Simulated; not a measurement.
**AlH₂− (singlet): one geometry, many settings at distance Al1–H2 = 2.284 Å**

What do other methods and options give for AlH₂− (singlet) at this geometry, and how long do they take?

Method: the settings change from run to run; program: unnamed code, Gaussian basis.

17 further runs of the same task are left out: 13 that didn't finish, 4 set aside as unsound or not needed.

### Step 1. What is computed

The geometry derives from a PBE0/def2-TZVPD stationary point (not a proven minimum). One bond is set to the value named and the two fragments are kept rigid.

3 atoms, charge -1, spin multiplicity 1.

Atoms are counted from 1 here; the program's logs count them from 0.

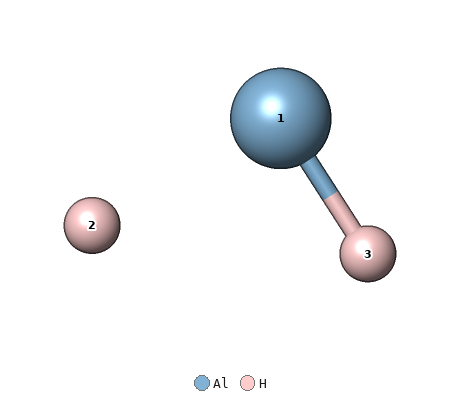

The geometry (aluminium light blue, hydrogen pink); atoms are numbered from 1 in the order of the file.

### Step 2. CASCI(4,5)/STO-3G

The input, in.yaml:

```yaml
crystal:
  periodic: [false, false, false]
  atoms:
    - {symbol: Al, position_ang: [0.000000, -0.095072, 0.014830]}
    - {symbol: H, position_ang: [0.000000, 1.474209, -1.644692]}
    - {symbol: H, position_ang: [0.000000, 1.070769, 1.247710]}
basis:
  gaussian: {orbitals: STO-3G}
total_charge: -1
correlation: {active_space: {window: {electrons: 4, orbitals: 5}, fixed_orbitals: true, states: [{multiplicity: 1, weights: [0.5, 1]}, {multiplicity: 3, weights: [1]}]}}
```

Started as:

```console
> dft run in.yaml --threads 1 --pin off --events-out ev --progress --plain --max-ram 2393MiB
```

Output:

```text
Functional definition: HF
  name "HF"
  cite "Fock, Z. Phys. 61, 126 (1930) doi:10.1007/BF01340294"
  parent pbe
  exchange = exact_x
  correlation = 0
162 factors; integrals over basis functions are off by at most 2.4e-8 eV
mean field evaluation 1: about -6522.7300 eV, gradient 1.4e1 eV
mean field evaluation 2: about -6522.7472 eV, gradient 1.4e1 eV
mean field evaluation 4: about -6524.2553 eV, gradient 6.0e-1 eV
mean field evaluation 8: about -6524.2547 eV, gradient 2.4e-5 eV
mean field -6524.25472073 eV, -239.7619386881 hartree, gradient 2.1e-6 eV, S^2 0.000000; 0 other end points of the search recorded, 0 dependent functions left out
reference -6524.25472073 eV, -239.7619386881 hartree; 8, 8 occupied and 3, 3 virtual orbitals, 162 factors
state -6525.10063518 eV, -239.7930254708 hartree
state -6520.41792058 eV, -239.6209388832 hartree
state -6522.01226126 eV, -239.6795298228 hartree
Total energy: -6521.99219977 eV, -239.6787925766 hartree
```

It took 0.06 s on 1 thread of Arm Neoverse V1, shared host.

From the report: 52 determinants; active occupations (of the averaged states) 1.90, 1.23, 0.80, 0.05, 0.01.

### Step 3. CCSDT on RHF/6-31G

The input, in.yaml:

```yaml
crystal:
  periodic: [false, false, false]
  atoms:
    - {symbol: Al, position_ang: [0.000000, -0.095072, 0.014830]}
    - {symbol: H, position_ang: [0.000000, 1.474209, -1.644692]}
    - {symbol: H, position_ang: [0.000000, 1.070769, 1.247710]}
basis:
  gaussian: {orbitals: 6-31G}
total_charge: -1
magnetization: {spin_polarized: false}
correlation: {method: ccsdt, electrons: outside_noble_gas, diis_vectors: 12}
output: {forces: true}
```

The command is unchanged.

Output:

```text
Functional definition: HF
  name "HF"
  cite "Fock, Z. Phys. 61, 126 (1930) doi:10.1007/BF01340294"
  parent pbe
  exchange = exact_x
  correlation = 0
343 factors; integrals over basis functions are off by at most 6.0e-8 eV
mean field evaluation 1: about -6611.0046 eV, gradient 6.8e0 eV
mean field evaluation 2: about -6611.0052 eV, gradient 6.8e0 eV
mean field evaluation 4: about -6611.4328 eV, gradient 5.1e-1 eV
mean field evaluation 8: about -6611.4365 eV, gradient 4.8e-4 eV
mean field evaluation 16: about -6611.4365 eV, gradient 4.3e-6 eV
mean field -6611.43649579 eV, -242.9658098277 hartree, gradient 4.3e-6 eV, S^2 0.000000; 0 other end points of the search recorded, 0 dependent functions left out; unrestricted orbitals would lower it
5 core orbitals not correlated: weight in the atoms' cores, before any rotation towards them, 1.000 or more for the frozen orbitals, at most 0.000 for the correlated occupied ones
reference -6611.43649579 eV, -242.9658098277 hartree; 3, 3 occupied and 9, 9 virtual orbitals, 343 factors
second order -1.12727229 eV of doubles, -0.00000000 eV of singles
cycle   1  -1.47117496 eV  change   -3.4e-1 eV  update   7.2e-2
cycle   2  -1.73212886 eV  change   -2.6e-1 eV  update   3.7e-2
cycle   3  -1.74619545 eV  change   -1.4e-2 eV  update   1.0e-2
cycle   4  -1.74916988 eV  change   -3.0e-3 eV  update   3.3e-3
cycle   5  -1.74923471 eV  change   -6.5e-5 eV  update   1.5e-3
cycle   6  -1.74875251 eV  change    4.8e-4 eV  update   5.7e-4
cycle   7  -1.74903194 eV  change   -2.8e-4 eV  update   1.9e-4
cycle   8  -1.74897059 eV  change    6.1e-5 eV  update   8.2e-5
cycle   9  -1.74891926 eV  change    5.1e-5 eV  update   3.6e-5
cycle  10  -1.74894545 eV  change   -2.6e-5 eV  update   1.4e-5
cycle  11  -1.74894273 eV  change    2.7e-6 eV  update   5.2e-6
cycle  12  -1.74894078 eV  change    1.9e-6 eV  update   1.9e-6
cycle  13  -1.74894145 eV  change   -6.7e-7 eV  update   7.5e-7
cycle  14  -1.74894123 eV  change    2.2e-7 eV  update   2.6e-7
the calculation of the forces begins
Total energy: -6613.18543702 eV, -243.0300822324 hartree
Atom 0 at     0.000000    -0.095072     0.014830 Å, force     0.000000     0.521956    -1.267949 eV/Å
Atom 1 at     0.000000     1.474209    -1.644692 Å, force    -0.000000    -0.867501     0.960307 eV/Å
Atom 2 at     0.000000     1.070769     1.247710 Å, force     0.000000     0.345545     0.307642 eV/Å
Dipole moment:    -0.000000    -0.119157     0.336929 e Å
```

Run time: 0.39 s. Hardware: 1 thread of Arm Neoverse V1, shared host.

From the report: correlation -1.7489 eV; T1 0.022; largest double amplitude 0.10.

### Step 4. CCSD/def2-TZVP

Edit in.yaml of step 3 so:

```diff
@@ -7,6 +7,6 @@
 basis:
-  gaussian: {orbitals: 6-31G}
+  gaussian: {orbitals: def2-TZVP}
 total_charge: -1
 magnetization: {spin_polarized: false}
-correlation: {method: ccsdt, electrons: outside_noble_gas, diis_vectors: 12}
-output: {forces: true}
+hamiltonian: {xc: {name: B3LYP}}
+correlation: {method: ccsd, electrons: outside_noble_gas}
```

Same command.

Output:

```text
Functional definition: B3LYP
  name "B3LYP"
  cite "Stephens, Devlin, Chabalowski & Frisch, J. Phys. Chem. 98, 11623 (1994) doi:10.1021/j100096a001"
  cite "Becke, Phys. Rev. A 38, 3098 (1988) doi:10.1103/PhysRevA.38.3098"
  cite "Lee, Yang & Parr, Phys. Rev. B 37, 785 (1988) doi:10.1103/PhysRevB.37.785"
  cite "Vosko, Wilk & Nusair, Can. J. Phys. 58, 1200 (1980) doi:10.1139/p80-159"
  parameter a0 = 0.2
  parameter ax = 0.72
  parameter ac = 0.81
  exchange = (1 - a0 - ax)*slater_x + ax*b88_x + a0*exact_x
  correlation = (1 - ac)*vwn_rpa_c + ac*lyp_c
327 factors; integrals over basis functions are off by at most 1.2e-3 eV
mean field evaluation 1: about -6628.0957 eV, gradient 1.2e1 eV
mean field evaluation 2: about -6628.0940 eV, gradient 1.2e1 eV
mean field evaluation 4: about -6628.7623 eV, gradient 1.2e0 eV
mean field evaluation 8: about -6628.7711 eV, gradient 9.2e-3 eV
mean field evaluation 16: about -6628.7711 eV, gradient 5.2e-6 eV
mean field -6628.77108762 eV, -243.6028443277 hartree, gradient 5.2e-6 eV, S^2 0.000000; 0 other end points of the search recorded, 0 dependent functions left out
5 core orbitals not correlated: weight in the atoms' cores, before any rotation towards them, 1.000 or more for the frozen orbitals, at most 0.000 for the correlated occupied ones
reference -6612.15700331 eV, -242.9922879908 hartree; 3, 3 occupied and 41, 41 virtual orbitals, 327 factors
second order -2.48252635 eV of doubles, -0.13550180 eV of singles
cycle   1  -3.04095653 eV  change   -4.3e-1 eV  update   7.1e-2
cycle   2  -3.25740956 eV  change   -2.2e-1 eV  update   3.1e-2
cycle   3  -3.28010791 eV  change   -2.3e-2 eV  update   1.1e-2
cycle   4  -3.28122457 eV  change   -1.1e-3 eV  update   5.0e-3
cycle   5  -3.28120439 eV  change    2.0e-5 eV  update   1.5e-3
cycle   6  -3.28084796 eV  change    3.6e-4 eV  update   4.7e-4
cycle   7  -3.28096969 eV  change   -1.2e-4 eV  update   1.7e-4
cycle   8  -3.28103246 eV  change   -6.3e-5 eV  update   5.4e-5
cycle   9  -3.28101154 eV  change    2.1e-5 eV  update   1.6e-5
cycle  10  -3.28100933 eV  change    2.2e-6 eV  update   5.7e-6
Total energy: -6615.43801265 eV, -243.1128628598 hartree
```

It took 0.75 s on 1 thread of Arm Neoverse V1, shared host.

From the report: correlation -3.2810 eV; T1 0.016; largest double amplitude 0.10. The orbitals are Kohn-Sham ones, so correlation energy and T1 don't compare with those on Hartree-Fock orbitals.

### Step 5. CCSDT on UHF/def2-mTZVP

The input, in.yaml:

```yaml
crystal:
  periodic: [false, false, false]
  atoms:
    - {symbol: Al, position_ang: [0.000000, -0.095072, 0.014830]}
    - {symbol: H, position_ang: [0.000000, 1.474209, -1.644692]}
    - {symbol: H, position_ang: [0.000000, 1.070769, 1.247710]}
basis:
  gaussian: {orbitals: def2-mTZVP}
total_charge: -1
magnetization: {spin_polarized: true, initial_magnetization: 0}
correlation: {method: ccsdt, electrons: valence}
accuracy: high
```

Same command.

Output:

```text
Functional definition: HF
  name "HF"
  cite "Fock, Z. Phys. 61, 126 (1930) doi:10.1007/BF01340294"
  parent pbe
  exchange = exact_x
  correlation = 0
471 factors; integrals over basis functions are off by at most 3.3e-9 eV
mean field evaluation 1: about -6611.7839 eV, gradient 5.8e0 eV
mean field evaluation 2: about -6611.7845 eV, gradient 5.8e0 eV
mean field evaluation 4: about -6612.2922 eV, gradient 5.9e-1 eV
mean field evaluation 8: about -6612.2999 eV, gradient 5.5e-4 eV
mean field evaluation 16: about -6612.3207 eV, gradient 1.8e-2 eV
mean field evaluation 32: about -6612.2999 eV, gradient 2.0e-4 eV
mean field evaluation 64: about -6612.3188 eV, gradient 2.5e-1 eV
mean field evaluation 96: about -6609.3505 eV, gradient 6.2e-3 eV
mean field evaluation 128: about -6612.2999 eV, gradient 8.2e-9 eV
mean field evaluation 160: about -6611.0412 eV, gradient 2.6e-2 eV
mean field -6612.32070780 eV, -242.9983040196 hartree, gradient 1.3e-8 eV, S^2 0.217373; 9 other end points of the search recorded, 0 dependent functions left out
determinant -6612.32070780 eV, -242.9983040196 hartree, with singles and doubles -6614.37412540 eV, -243.0737657246 hartree
determinant -6611.04275581 eV, -242.9513401502 hartree, with singles and doubles -6612.98025559 eV, -243.0225419541 hartree
determinant -6609.35049294 eV, -242.8891506369 hartree, with singles and doubles -6611.25450555 eV, -242.9591218097 hartree
determinant -6612.29986047 eV, -242.9975378944 hartree, with singles and doubles -6614.38332386 eV, -243.0741037619 hartree
determinant -6612.32070780 eV, -242.9983040196 hartree, with singles and doubles -6614.38071995 eV, -243.0740080700 hartree
determinant -6612.29986047 eV, -242.9975378944 hartree, with singles and doubles -6614.38305843 eV, -243.0740940076 hartree
5 core orbitals not correlated: weight in the atoms' cores, before any rotation towards them, 1.000 or more for the frozen orbitals, at most 0.000 for the correlated occupied ones
reference -6612.29986047 eV, -242.9975378944 hartree; 3, 3 occupied and 20, 20 virtual orbitals, 471 factors
second order -1.44042125 eV of doubles, -0.00000000 eV of singles
cycle   1  -1.81852119 eV  change   -3.8e-1 eV  update   7.5e-2
cycle   2  -2.11266741 eV  change   -2.9e-1 eV  update   3.8e-2
cycle   3  -2.13226542 eV  change   -2.0e-2 eV  update   1.2e-2
cycle   4  -2.13761068 eV  change   -5.3e-3 eV  update   5.5e-3
cycle   5  -2.13745993 eV  change    1.5e-4 eV  update   1.8e-3
cycle   6  -2.13666053 eV  change    8.0e-4 eV  update   6.6e-4
cycle   7  -2.13696997 eV  change   -3.1e-4 eV  update   2.7e-4
cycle   8  -2.13709890 eV  change   -1.3e-4 eV  update   1.0e-4
cycle   9  -2.13700125 eV  change    9.8e-5 eV  update   4.5e-5
cycle  10  -2.13700010 eV  change    1.1e-6 eV  update   2.0e-5
cycle  11  -2.13700155 eV  change   -1.4e-6 eV  update   9.6e-6
cycle  12  -2.13700442 eV  change   -2.9e-6 eV  update   3.3e-6
cycle  13  -2.13700255 eV  change    1.9e-6 eV  update   1.4e-6
cycle  14  -2.13700204 eV  change    5.1e-7 eV  update   4.7e-7
cycle  15  -2.13700230 eV  change   -2.6e-7 eV  update   2.1e-7
cycle  16  -2.13700240 eV  change   -1.0e-7 eV  update   8.5e-8
cycle  17  -2.13700241 eV  change   -1.4e-8 eV  update   4.1e-8
cycle  18  -2.13700239 eV  change    2.0e-8 eV  update   2.6e-8
cycle  19  -2.13700237 eV  change    2.5e-8 eV  update   2.6e-8
cycle  20  -2.13700235 eV  change    1.9e-8 eV  update   1.3e-8
cycle  21  -2.13700234 eV  change    5.3e-9 eV  update   4.8e-9
cycle  22  -2.13700234 eV  change   4.0e-10 eV  update   1.8e-9
cycle  23  -2.13700234 eV  change   6.9e-10 eV  update  7.4e-10
cycle  24  -2.13700234 eV  change   2.9e-10 eV  update  2.5e-10
Total energy: -6614.43686281 eV, -243.0760712820 hartree
```

Wall time 2 s (1 thread of Arm Neoverse V1, shared host).

From the report: ⟨S²⟩ of the determinant 0.000 (pure singlet: 0.00); correlation -2.1370 eV; T1 0.023; largest double amplitude 0.10.

(Continued in part 2 of 2.)
